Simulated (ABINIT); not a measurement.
# CaF2 (Fluorite): G0W0 in ABINIT against the bands in the screening

Wanted: the cheapest bands in the screening that holds the gap of CaF2 (Fluorite).

Main program and level: ABINIT 10.8.3; LDA and many-body steps on it, plane waves.

**1. The starting structure**

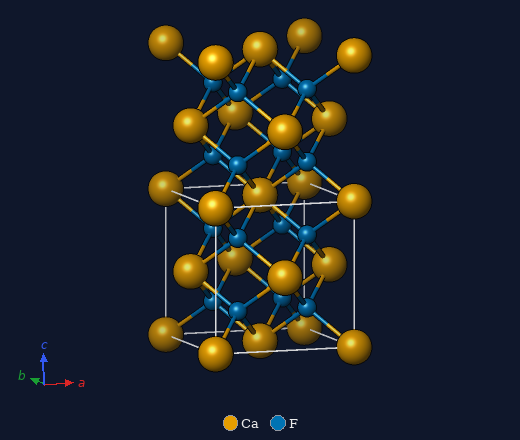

The cell as given, slightly off an axis (calcium orange, fluorine blue). 1×1×2 cells are drawn. This picture shows the conventional cell, with its axes. Some periodic images of atoms are drawn too.

The cell and positions come from the Crystallography Open Database and are kept as given unless a step says otherwise.

**2. Screening, 4×4×4 mesh, 20 bands, screening to 106.1 eV**

This step: ABINIT 10.8.3; RPA screening on LDA, plane waves, norm-conserving pseudopotentials.

The RPA dielectric matrix is built and inverted for each q.

run.abi reads:

```
acell 3*1.0 Angstrom
rprim 
  0.000000000000 2.731000000000 2.731000000000
  2.731000000000 0.000000000000 2.731000000000
  2.731000000000 2.731000000000 -0.000000000000
ntypat 2
znucl 20 9
natom 3
typat 1 2 2
xred 
  0.000000000000 0.000000000000 0.000000000000
  0.250000000000 0.250000000000 0.250000000000
  0.750000000000 0.750000000000 0.750000000000
pp_dirpath "pseudos"
pseudos "Ca.upf, F.upf"
ecut 36
ngkpt 4 4 4
nshiftk 1
shiftk 0 0 0
kptopt 1
chksymbreak 0
istwfk *1
occopt 1
irdwfk 1
optdriver 3
nband 20
ecuteps 3.9
inclvkb 2
awtr 1
symchi 1
indata_prefix "in"
outdata_prefix "out"
tmpdata_prefix "tmp"
```

Started as:

```console
$ OMP_NUM_THREADS=1 mpirun -n 4 abinit run.abi > log
```

The log of the run:

```text
.Version 10.8.3 of ABINIT. v10.8.2 released Aug 2026.

 Symmetries : space group Fm -3 m (#225); Bravais cF (face-center cubic)
[... echo of the input left out ...]
== DATASET  1 ==================================================================
-   mpi_nproc: 4, omp_nthreads: 1 (-1 if OMP is not activated)

--- !DatasetInfo
iteration_state: {dtset: 1, }
dimensions: {natom: 3, nkpt: 8, mband: 20, nsppol: 1, nspinor: 1, nspden: 1, mpw: 2874, }
cutoff_energies: {ecut:  36.0, pawecutdg:  -1.0, }
electrons: {nelect:   2.40000000E+01, charge:   0.00000000E+00, occopt:   1.00000000E+00, tsmear:   1.00000000E-02, }

 SCREENING: Calculation of the susceptibility and dielectric matrices

 Based on a program developped by R.W. Godby, V. Olevano, G. Onida, and L. Reining.
 Incorporated in ABINIT by V. Olevano, G.-M. Rignanese, and M. Torrent.
.Using double precision arithmetic ; gwpc =  8

[... cell and pseudopotentials left out ...]
--------------------------------------------------------------------------------

 ==== K-mesh for the wavefunctions ====
 Number of points in the irreducible wedge :     8
[... list of points left out ...]
 Together with 48 symmetry operations and time-reversal symmetry
 yields    64 points in the full Brillouin Zone.

 ==== Q-mesh for the screening function ====
 Number of points in the irreducible wedge :     8
[... list of points left out ...]
 Together with 48 symmetry operations and time-reversal symmetry
 yields    64 points in the full Brillouin Zone.

 setmesh: FFT mesh size selected  =    25x   25x   25
          total number of points  =        15625

 vcoul_init : cutoff-mode = AUXILIARY_FUNCTION
 q-points for optical limit:   1
     1)      0.000010    0.000020    0.000030

- screening: taking advantage of time-reversal symmetry
- Maximum band index for partially occupied states nbvw = 12
- Remaining bands to be divided among processors   nbcw = 8
- Number of bands treated by each node ~2

 Number of electrons calculated from density =   24.0000; Expected =   24.0000
 average of density, n =  0.087301
 r_s =    1.3984
 omega_plasma =   28.5013 [eV]

 calculating chi0 at frequencies [eV] :
  1    0.000000E+00    0.000000E+00
  2    0.000000E+00    2.850135E+01

--------------------------------------------------------------------------------
  q-point number  1        q = ( 0.000000, 0.000000, 0.000000) [r.l.u.]
--------------------------------------------------------------------------------
[... chi0 elements left out ...]
 For q-point:  0.000010 0.000020 0.000030
  dielectric constant =   1.9974
  dielectric constant without local fields =   2.1161

  Average fulfillment of the sum rule on Im[epsilon] for q-point    1 :     12.64  [%]
[... wings left out ...]
  q-point number  2        q = ( 0.250000, 0.000000, 0.000000) [r.l.u.]
--------------------------------------------------------------------------------
[... chi0 elements left out ...]
  Average fulfillment of the sum rule on Im[epsilon] for q-point    2 :     27.06  [%]

 [... 6 further q-points ...]
```

Elapsed: 3.4 s, on 4 MPI ranks of Arm Neoverse V1, shared host; peak memory 0.45 GiB; 13 s of CPU time.

Numbers from this step:

* ε∞ with local fields, on this mesh, along the program's q direction: 1.997
* the same without local fields: 2.116
* plasma frequency: 28.50 eV
* plane waves in the screening matrix: 113

Local fields lower ε∞ by 6 %. On a Γ-centred mesh this coarse the value itself is usually too large, while a short band sum pulls it down.

**3. 20 bands**

The self-energy is evaluated for the states that the input lists, and the levels follow from it, in one-shot runs by the linearised quasiparticle equation.

This step: G0W0 on LDA, plane waves, norm-conserving pseudopotentials.

Changes to run.abi since step 2:

```diff
@@ -24,8 +24,17 @@
 irdwfk 1
-optdriver 3
-nband 20
+optdriver 4
+nband 28
+gwcalctyp 0
+ecutsigx 36
+symsigma 1
+nkptgw 2
+kptgw 
+  0.5000000000 0.5000000000 0.0000000000
+  0.0000000000 0.0000000000 0.0000000000
+bdgw 
+  10 14
+  10 15
 ecuteps 3.9
-inclvkb 2
-awtr 1
-symchi 1
+irdscr 1
+ppmodel 1
 indata_prefix "in"
```

The log of the run:

```text
.Version 10.8.3 of ABINIT. v10.8.2 released Aug 2026.

 Symmetries : space group Fm -3 m (#225); Bravais cF (face-center cubic)
[... echo of the input left out ...]
== DATASET  1 ==================================================================
-   mpi_nproc: 4, omp_nthreads: 1 (-1 if OMP is not activated)

--- !DatasetInfo
iteration_state: {dtset: 1, }
dimensions: {natom: 3, nkpt: 8, mband: 28, nsppol: 1, nspinor: 1, nspden: 1, mpw: 2874, }
cutoff_energies: {ecut:  36.0, pawecutdg:  -1.0, }
electrons: {nelect:   2.40000000E+01, charge:   0.00000000E+00, occopt:   1.00000000E+00, tsmear:   1.00000000E-02, }

 SIGMA: Calculation of the GW corrections

 Based on a program developped by R.W. Godby, V. Olevano, G. Onida, and L. Reining.
 Incorporated in ABINIT by V. Olevano, G.-M. Rignanese, and M. Torrent.
.Using double precision arithmetic ; gwpc =  8

[... cell and pseudopotentials left out ...]
--------------------------------------------------------------------------------

 ==== K-mesh for the wavefunctions ====
 Number of points in the irreducible wedge :     8
[... list of points left out ...]
 Together with 48 symmetry operations and time-reversal symmetry
 yields    64 points in the full Brillouin Zone.

 ==== Q-mesh for screening function ====
 Number of points in the irreducible wedge :     8
[... list of points left out ...]
 Together with 48 symmetry operations and time-reversal symmetry
 yields    64 points in the full Brillouin Zone.

 vcoul_init : cutoff-mode = AUXILIARY_FUNCTION
 q-points for optical limit:   1
     1)      0.000010    0.000020    0.000030
 setmesh: FFT mesh size selected  =    40x   40x   40
          total number of points  =        64000

 Number of electrons calculated from density =   24.0000; Expected =   24.0000
 average of density, n =  0.087301
 r_s =    1.3984
 omega_plasma =   28.5013 [eV]

 === KS Band Gaps ===
  >>>> For spin  1
   Minimum direct gap =   7.2058 [eV], located at k-point      :   0.0000  0.0000  0.0000
   Fundamental gap    =   6.9483 [eV], Top of valence bands at :   0.5000  0.5000  0.0000
                                       Bottom of conduction at :   0.0000  0.0000  0.0000
 SIGMA fundamental parameters:
 PLASMON POLE MODEL  1
 number of plane-waves for SigmaX                 2741
 number of plane-waves for SigmaC and W            113
 number of plane-waves for wavefunctions          2741
 number of bands                                    28
 number of independent spin polarizations            1
 number of spinorial components                      1
 number of k-points in IBZ                           8
 number of q-points in IBZ                           8
 number of symmetry operations                      48
 number of k-points in BZ                           64
 number of q-points in BZ                           64
 number of frequencies for dSigma/dE                 9
 frequency step for dSigma/dE [eV]                0.25
 number of omega for Sigma on real axis              0
 max omega for Sigma on real axis  [eV]           0.00
 zcut for avoiding poles [eV]                     0.10

 EPSILON^-1 parameters (SCR file):
 dimension of the eps^-1 matrix on file            113
 dimension of the eps^-1 matrix used               113
 number of plane-waves for wavefunctions          2741
 number of bands                                    20
 number of q-points in IBZ                           8
 number of frequencies                               2
 number of real frequencies                          1
 number of imag frequencies                          1

 matrix elements of self-energy operator (all in [eV])

 Perturbative Calculation

--- !SelfEnergy_ee
iteration_state: {dtset: 1, }
kpoint     : [   0.500,    0.500,    0.000, ]
spin       : 1
KS_gap     :    7.900
QP_gap     :   13.745
Delta_QP_KS:    5.845
data: !SigmaeeData |
     Band     E0 <VxcDFT>   SigX SigC(E0)      Z dSigC/dE  Sig(E)    E-E0       E
       10   0.379 -22.250 -29.925   4.858   0.799  -0.251 -24.501  -2.252  -1.873
       11   0.379 -22.250 -29.925   4.858   0.799  -0.251 -24.501  -2.252  -1.873
       12   0.748 -22.832 -30.578   4.907   0.800  -0.250 -25.103  -2.271  -1.523
       13   8.648 -13.450  -7.309  -2.061   0.876  -0.141  -9.875   3.574  12.222
       14  10.204 -15.967  -8.353  -2.309   0.873  -0.145 -11.335   4.632  14.836

--- !SelfEnergy_ee
iteration_state: {dtset: 1, }
kpoint     : [   0.000,    0.000,    0.000, ]
spin       : 1
KS_gap     :    7.206
QP_gap     :   11.991
Delta_QP_KS:    4.786
data: !SigmaeeData |
     Band     E0 <VxcDFT>   SigX SigC(E0)      Z dSigC/dE  Sig(E)    E-E0       E
       10   0.490 -22.410 -30.152   4.865   0.800  -0.250 -24.712  -2.302  -1.811
       11   0.490 -22.410 -30.152   4.865   0.800  -0.250 -24.712  -2.302  -1.811
       12   0.490 -22.410 -30.152   4.865   0.800  -0.250 -24.712  -2.302  -1.811
       13   7.696 -10.137  -5.238  -2.123   0.895  -0.117  -7.653   2.484  10.180
       14   9.815 -14.791  -7.132  -2.415   0.873  -0.146 -10.214   4.577  14.392
       15   9.815 -14.791  -7.132  -2.415   0.873  -0.146 -10.214   4.577  14.392

== END DATASET(S) ==============================================================
================================================================================

 -outvars: echo values of variables after computation  --------
           etotal      0.0000000000E+00
            nband          28
             nkpt           8
          spgroup         225
 [... the other variables as echoed above ...]

 Calculation completed.
```

Elapsed: 3.3 s, on 4 MPI ranks; peak memory 0.55 GiB.

This step gave:

```
G0W0 gap on the points computed              : 11.70 eV
starting gap on the mesh                     : 6.948 eV
k of the valence top                         : 0.5, 0.5, 0
k of the conduction bottom                   : 0, 0, 0
Z at the valence top                         : 0.8
Z at the conduction bottom                   : 0.895
least direct G0W0 gap on the computed points : 11.99 eV
```

The gap on the mesh goes from 6.95 eV to 11.70 eV, a correction of +4.75 eV.

**4. Screening, 4×4×4 mesh, 28 bands, screening to 106.1 eV**

This step: RPA screening on LDA, plane waves, norm-conserving pseudopotentials.

Changes to run.abi since step 3:

```diff
@@ -24,17 +24,8 @@
 irdwfk 1
-optdriver 4
+optdriver 3
 nband 28
-gwcalctyp 0
-ecutsigx 36
-symsigma 1
-nkptgw 2
-kptgw 
-  0.5000000000 0.5000000000 0.0000000000
-  0.0000000000 0.0000000000 0.0000000000
-bdgw 
-  10 14
-  10 15
 ecuteps 3.9
-irdscr 1
-ppmodel 1
+inclvkb 2
+awtr 1
+symchi 1
 indata_prefix "in"
```

The log of the run:

```text
.Version 10.8.3 of ABINIT. v10.8.2 released Aug 2026.

 Symmetries : space group Fm -3 m (#225); Bravais cF (face-center cubic)
[... echo of the input left out ...]
== DATASET  1 ==================================================================
-   mpi_nproc: 4, omp_nthreads: 1 (-1 if OMP is not activated)

--- !DatasetInfo
iteration_state: {dtset: 1, }
dimensions: {natom: 3, nkpt: 8, mband: 28, nsppol: 1, nspinor: 1, nspden: 1, mpw: 2874, }
cutoff_energies: {ecut:  36.0, pawecutdg:  -1.0, }
electrons: {nelect:   2.40000000E+01, charge:   0.00000000E+00, occopt:   1.00000000E+00, tsmear:   1.00000000E-02, }

 SCREENING: Calculation of the susceptibility and dielectric matrices

 Based on a program developped by R.W. Godby, V. Olevano, G. Onida, and L. Reining.
 Incorporated in ABINIT by V. Olevano, G.-M. Rignanese, and M. Torrent.
.Using double precision arithmetic ; gwpc =  8

[... cell and pseudopotentials left out ...]
--------------------------------------------------------------------------------

 ==== K-mesh for the wavefunctions ====
 Number of points in the irreducible wedge :     8
[... list of points left out ...]
 Together with 48 symmetry operations and time-reversal symmetry
 yields    64 points in the full Brillouin Zone.

 ==== Q-mesh for the screening function ====
 Number of points in the irreducible wedge :     8
[... list of points left out ...]
 Together with 48 symmetry operations and time-reversal symmetry
 yields    64 points in the full Brillouin Zone.

 setmesh: FFT mesh size selected  =    25x   25x   25
          total number of points  =        15625

 vcoul_init : cutoff-mode = AUXILIARY_FUNCTION
 q-points for optical limit:   1
     1)      0.000010    0.000020    0.000030

- screening: taking advantage of time-reversal symmetry
- Maximum band index for partially occupied states nbvw = 12
- Remaining bands to be divided among processors   nbcw = 16
- Number of bands treated by each node ~4

 Number of electrons calculated from density =   24.0000; Expected =   24.0000
 average of density, n =  0.087301
 r_s =    1.3984
 omega_plasma =   28.5013 [eV]

 calculating chi0 at frequencies [eV] :
  1    0.000000E+00    0.000000E+00
  2    0.000000E+00    2.850135E+01

--------------------------------------------------------------------------------
  q-point number  1        q = ( 0.000000, 0.000000, 0.000000) [r.l.u.]
--------------------------------------------------------------------------------
[... chi0 elements left out ...]
 For q-point:  0.000010 0.000020 0.000030
  dielectric constant =   2.1841
  dielectric constant without local fields =   2.3339

  Average fulfillment of the sum rule on Im[epsilon] for q-point    1 :     21.43  [%]
[... wings left out ...]
  q-point number  2        q = ( 0.250000, 0.000000, 0.000000) [r.l.u.]
--------------------------------------------------------------------------------
[... chi0 elements left out ...]
  Average fulfillment of the sum rule on Im[epsilon] for q-point    2 :     40.00  [%]

 [... 6 further q-points ...]
```

Wall time 4.6 s (4 MPI ranks); peak memory 0.46 GiB; 18 s of CPU time.

This step gave:

```yaml
eps_infinity_with_local_fields_on_this_mesh_along_the_program_s_q_direction: 2.184
the_same_without_local_fields: 2.334
plasma_frequency: 28.50 eV
plane_waves_in_the_screening_matrix: 113
```

[end of part 1 of 2]

[Paths, hosts, dates, memory and timing lines, banners, echoed tables and standing remarks are left out of the program output.]

[Logs are printed without paths, hosts, clocks, repeated set-up lines and the standing remarks that a program may print on its own settings, such as how far it seeks lower states.]

[Runs of the session that timed out or met a known fault of the program may be left out.]

[Hosts, paths, dates, database ids (printed as entryN), source tags and the programs' standing remarks are cut or masked in the printed files.]

[G0W0 gaps are taken among the corrected bands and points alone; a level outside them can change the order at an edge.]

[Where the unnamed code stands beside ABINIT at settings called matched, ABINIT's density can come from a denser mesh and the files from another edition; pairs whose starting gaps differed by over 0.03 eV were left out, so agreement reads better than it is.]
